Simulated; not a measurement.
# Ag: phonon dispersion

Silver (Ag), cubic, space group Fm3̄m (No. 225), a = 4.151 Å. Frequencies computed with PBE by density-functional perturbation theory on 8 × 8 × 8 wavevectors, at the computed lattice constants. The density of states beside it is slightly smoothed. Dots mark the points of the path between which the lines are smooth curves.

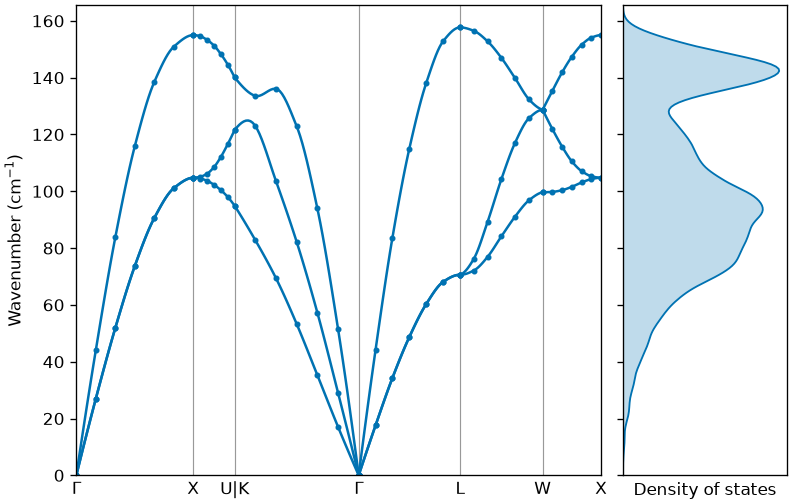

**How many atoms does the primitive cell hold, judging by the number of branches?** One: there are 3 branches, three for each atom.

**What is the highest frequency on the path, in cm⁻¹ and in THz?** 158 cm⁻¹, which is 4.73 THz.

**Which of the acoustic branches coincide along a line from Γ?** Along Γ–X, for example, the two lowest branches coincide: they are the transverse acoustic pair, which reaches 105 cm⁻¹ at X.

The run (DFPT phonons and electron-phonon coupling, PBE, Ag, 1 atom, k-mesh 24×24×24, cutoff 420 eV, q-mesh 8×8×8, dense mesh 40×40×40) took 2.6 min on 1 × NVIDIA GB200 (shared by up to 2 runs) with 16 threads of Arm Neoverse V2, shared host.
